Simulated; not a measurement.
# LiMoN₂: electron bands

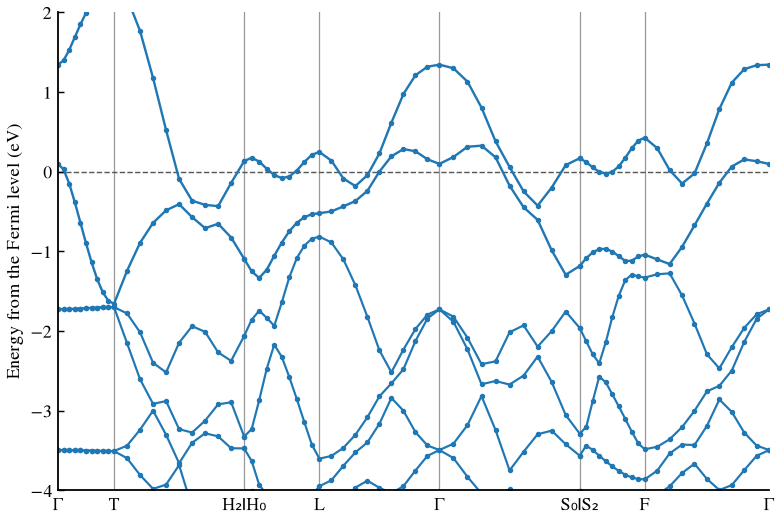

LiMoN₂ in the trigonal space group R3m; a = 2.891 Å and c = 15.897 Å. These bands were taken from an LDA calculation by the program (a plane-wave cutoff of 420 eV and 12 × 12 × 12 k-points). Dots are the computed points. Zero is the Fermi level.

There is no gap: two bands pass through the Fermi level on the path. The lowest of them runs from −1.66 eV at T to 0.32 eV between Γ and S₀ (about 30 % of the way from Γ). Another, higher up, runs from −0.43 eV between H₂ and T (about 20 % of the way from H₂) to 2.33 eV at T. Spin–orbit coupling isn't included. The structure is taken as given: this run doesn't tell whether it is the form that the compound takes at room conditions.

Measured cost: 7.8 s on 4 threads of Arm Neoverse V2, shared host (SCF and bands, LDA, LiMoN2, 4 atoms, k-mesh 12×12×12, cutoff 420 eV).
